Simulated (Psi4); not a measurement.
**CBrF3 (SMILES FC(F)(F)Br): B3LYP/6-31G(d) (spherical functions)**

Aim: the energy change on altering one bond length of CBrF3 at B3LYP/6-31G* (spherical functions), from 2 runs. 

The results are computed with Psi4 1.11.

**Experimental background.**

NIST CCCBDB quotes, for the gas: dipole moment 0.64 D.

The runs below are set against these values where they give the same quantity.

**1. The structure to begin with**

CBrF3 has 5 atoms, charge 0, and is taken as a singlet. As SMILES, `FC(F)(F)Br`. The coordinates come from a PBE0-D4/def2-TZVP relaxation.

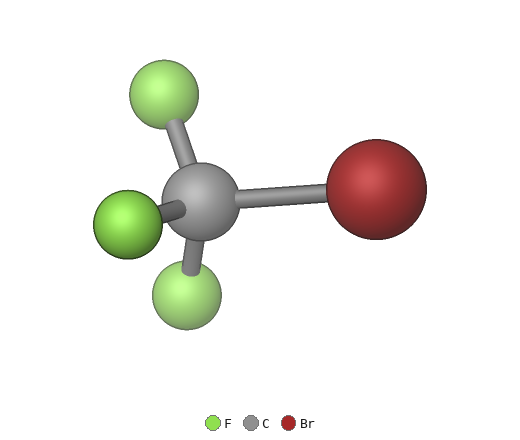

The structure, seen from a chosen angle (fluorine green, carbon grey, bromine red).

**2. Energy and gradient at B3LYP/6-31G(d) (spherical functions)**

File input.inp:

```
memory 2200 MB

molecule {
  0 1
  F      0.037000     0.053990     1.362470
  C      0.040800    -0.093400     0.049910
  F     -0.703820    -1.138350    -0.263400
  F      1.279480    -0.318030    -0.349770
  Br    -0.653460     1.495800    -0.799190
  symmetry c1
}

set {
  basis 6-31G*
  reference rks
  puream true
  e_convergence 1e-09
  d_convergence 1e-08
  scf_type pk
  dft_radial_points 99
  dft_spherical_points 590
}

gradient("b3lyp")
```

The run is started by

```sh
$ psi4 -i input.inp -o input.out -n 1
```

input.out:

```text
[...]
  Running in c1 symmetry.
[...]
  Nuclear repulsion =  368.321308079113521
[...]
  Multiplicity = 1
[...]
  Nalpha       = 34
  Nbeta        = 34
[...]
    Number of basis functions: 88
[...]
   @RKS iter   1: -2911.12252388336492   -1.19276e+00   1.74321e-02 DIIS/ADIIS
[...]
   @RKS iter  10: -2911.48827505386134   -3.41061e-11   6.98749e-09 DIIS
[...]
    Orbital Energies [Eh]
    ---------------------
    Doubly Occupied:
       1A   -482.841437     2A    -62.537753     3A    -56.357196
       4A    -56.353224     5A    -56.353224     6A    -24.754173
       7A    -24.754125     8A    -24.754124     9A    -10.490841
      10A     -8.735221    11A     -6.565944    12A     -6.551907
      13A     -6.551907    14A     -2.659864    15A     -2.655832
      16A     -2.655832    17A     -2.644710    18A     -2.644710
      19A     -1.350987    20A     -1.257243    21A     -1.257242
      22A     -0.835988    23A     -0.708135    24A     -0.622031
      25A     -0.622030    26A     -0.583341    27A     -0.490598
      28A     -0.490596    29A     -0.455828    30A     -0.455827
      31A     -0.429714    32A     -0.396221    33A     -0.318520
      34A     -0.318519
[...]
  @RKS Final Energy: -2911.48827505386134
   => Energetics <=
    Nuclear Repulsion Energy =            368.3213080791135212
    One-Electron Energy =               -4783.8508039874423048
    Two-Electron Energy =                1607.2572315340810292
    DFT Exchange-Correlation Energy =    -103.2160106796140582
    Empirical Dispersion Energy =           0.0000000000000000
    VV10 Nonlocal Energy =                  0.0000000000000000
    Total Energy =                      -2911.4882750538613436
[...]
 Multipole Moments:
 ------------------------------------------------------------------------------------
     Multipole            Electronic (a.u.)      Nuclear  (a.u.)        Total (a.u.)
 ------------------------------------------------------------------------------------
 L = 1.  Multiply by 2.5417464519 to convert [e a0] to [Debye]
 Dipole X            :         -1.9391132            1.9269298           -0.0121834
 Dipole Y            :          4.4387196           -4.4108287            0.0278909
 Dipole Z            :         -2.3715803            2.3566745           -0.0149058
 Magnitude           :                                                    0.0338898
[...]
  -Total Gradient:
     Atom            X                  Y                   Z
    ------   -----------------  -----------------  -----------------
       1        0.000479635052    -0.002333392688    -0.011328921720
       2       -0.000369104802     0.000847415560    -0.000453852073
       3        0.007162782908     0.008428336509     0.003356404071
       4       -0.010759944641     0.001018412193     0.004139309544
       5        0.003488491743    -0.007981456004     0.004263883083
[...]
```

It took 11 s on 1 thread of Intel Xeon 6975P-C (Granite Rapids), shared host; peak memory 0.88 GiB.

**3. The distorted shape: a single-point energy at B3LYP/6-31G(d) (spherical functions)**

File job.json:

```json
{
 "schema_name": "qcschema_input",
 "schema_version": 1,
 "molecule": {
  "schema_name": "qcschema_molecule",
  "schema_version": 2,
  "symbols": ["F", "C", "F", "F", "Br"],
  "geometry": [0.49210736, 0.69449514, 2.75233697, 0.49928832, 0.4159684, 0.27195805, -1.33002704, -2.15116973, -0.49775386, 2.84005427, -0.00852078, -0.48332769, -0.81267294, 3.41912116, -1.33260841],
  "molecular_charge": 0,
  "molecular_multiplicity": 1,
  "fix_symmetry": "c1"
 },
 "driver": "energy",
 "model": {
  "method": "b3lyp",
  "basis": "6-31G*"
 },
 "keywords": {
  "puream": true,
  "e_convergence": 1e-09,
  "d_convergence": 1e-08,
  "scf_type": "pk",
  "dft_radial_points": 99,
  "dft_spherical_points": 590
 }
}
```

The run is started by

```sh
$ psi4 --qcschema job.json -n 1 --memory 2200MB
```

stdout:

```text
[...]
  Running in c1 symmetry.
[...]
  Nuclear repulsion =  351.662603226244073
[...]
  Multiplicity = 1
[...]
  Nalpha       = 34
  Nbeta        = 34
[...]
    Number of basis functions: 88
[...]
   @RKS iter   1: -2911.03645358535232   -1.48632e+00   1.76418e-02 ADIIS/DIIS
[...]
   @RKS iter  12: -2911.43497272149125    9.09495e-13   3.33568e-09 DIIS
[...]
    Orbital Energies [Eh]
    ---------------------
    Doubly Occupied:
       1A   -482.862276     2A    -62.558166     3A    -56.377908
       4A    -56.373606     5A    -56.373512     6A    -24.782734
       7A    -24.782703     8A    -24.681344     9A    -10.503221
      10A     -8.755341    11A     -6.586779    12A     -6.571751
      13A     -6.571467    14A     -2.680477    15A     -2.676272
      16A     -2.676054    17A     -2.664161    18A     -2.664159
      19A     -1.343342    20A     -1.276715    21A     -1.123292
      22A     -0.850717    23A     -0.713596    24A     -0.624372
      25A     -0.580865    26A     -0.578665    27A     -0.489716
      28A     -0.467213    29A     -0.463645    30A     -0.403244
      31A     -0.378006    32A     -0.376114    33A     -0.333230
      34A     -0.331602
[...]
  @RKS Final Energy: -2911.43497272149125
   => Energetics <=
    Nuclear Repulsion Energy =            351.6626032262440731
    One-Electron Energy =               -4750.4630216770046900
    Two-Electron Energy =                1590.4618472512081553
    DFT Exchange-Correlation Energy =    -103.0964015219381480
    Empirical Dispersion Energy =           0.0000000000000000
    VV10 Nonlocal Energy =                  0.0000000000000000
    Total Energy =                      -2911.4349727214907944
[...]
 Multipole Moments:
 ------------------------------------------------------------------------------------
     Multipole            Electronic (a.u.)      Nuclear  (a.u.)        Total (a.u.)
 ------------------------------------------------------------------------------------
 L = 1.  Multiply by 2.5417464519 to convert [e a0] to [Debye]
 Dipole X            :         -1.5288331            1.8146693            0.2858361
 Dipole Y            :          5.2151885           -4.5683673            0.6468211
 Dipole Z            :         -2.2425605            2.3094392            0.0668788
 Magnitude           :                                                    0.7103187
[...]
```

The result, in JSON:

```text
{
 "driver": "energy",
 "model": {
  "method": "b3lyp",
  "basis": "6-31G*"
 },
 "success": true,
 "return_result": -2911.4349727214912,
 "properties": {
  "calcinfo_nbasis": 88,
  "calcinfo_nmo": 88,
  "calcinfo_nalpha": 34,
  "calcinfo_nbeta": 34,
  "calcinfo_natom": 5,
  "nuclear_repulsion_energy": 351.6626032262441,
  "return_energy": -2911.4349727214912,
  "scf_one_electron_energy": -4750.463021677005,
  "scf_two_electron_energy": 1590.4618472512082,
  "scf_xc_energy": -103.09640152193815,
  "scf_dipole_moment": [0.28583612827143057, 0.6468211453856378, 0.06687875414778155],
  "scf_total_energy": -2911.4349727214912,
  "scf_iterations": 12
 }
}
```

Wall time 7.2 s (1 thread of Intel Xeon 6975P-C (Granite Rapids), shared host); peak memory 0.87 GiB.

**4. Results**

At B3LYP/6-31G* (spherical functions):

```
                                                         quantity           value
                                        first shape: total energy  -2911.48828 Eh
                                       first shape: dipole moment          0.09 D
                                         first shape: HOMO energy        -8.67 eV
                                         first shape: LUMO energy        -0.98 eV
                                       first shape: HOMO–LUMO gap         7.68 eV
                            first shape: largest force on an atom      0.595 eV/Å
                                    distorted shape: total energy  -2911.43497 Eh
                                   distorted shape: dipole moment          1.81 D
                                     distorted shape: HOMO energy        -9.02 eV
                                     distorted shape: LUMO energy        -2.22 eV
                                   distorted shape: HOMO–LUMO gap         6.80 eV
energy change with the C2–F3 bond stretched from 1.321 to 1.717 Å        1.450 eV
```

In words: With the C2–F3 bond stretched from 1.321 to 1.717 Å the energy rises by 1.45 eV (33 kcal/mol). The first shape isn't relaxed at this level, so the change isn't measured from a minimum. The largest force (first shape) is 0.60 eV/Å: the shape isn't a stationary point for this species at this level. The measured dipole moment is 0.64 D (NIST CCCBDB); the computed value is 0.55 D (87 %) too low.
